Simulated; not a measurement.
# Relaxation around N on the P site in SrCd₂P₂

N on the P site in SrCd₂P₂, a crystal with space group P3̄m1: charge state −1, in a supercell of 40 atoms whose total spin moment was set to 1 μB. The atoms were relaxed with LDA.

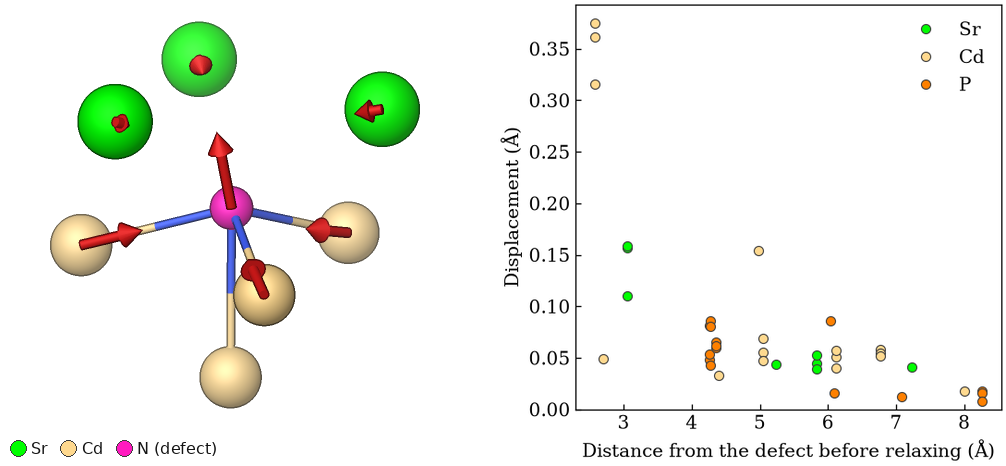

Left: the surroundings of the defect before relaxing, with arrows 3 times as long as the displacements. Right: how far each other atom moves.

The nearest neighbours of the N atom are four Cd. Some of them move toward it and others away: Cd from 2.58–2.70 Å to 2.34–3.13 Å. Three Sr from farther out come as near as that, 2.62–2.71 Å away. N itself leaves the site's centre by 0.45 Å. The largest displacement of another atom is 0.37 Å; beyond 4.3 Å, half the shortest distance between a defect and its periodic image, no atom moves by more than 0.16 Å.

Cost of the run (relaxation of atoms, LDA, spin-polarised, Sr8Cd16P15N, 40 atoms, charge -1, k-mesh 1×1×1, cutoff 420 eV): 3 min of wall time on 4 threads of Arm Neoverse V2, shared host.
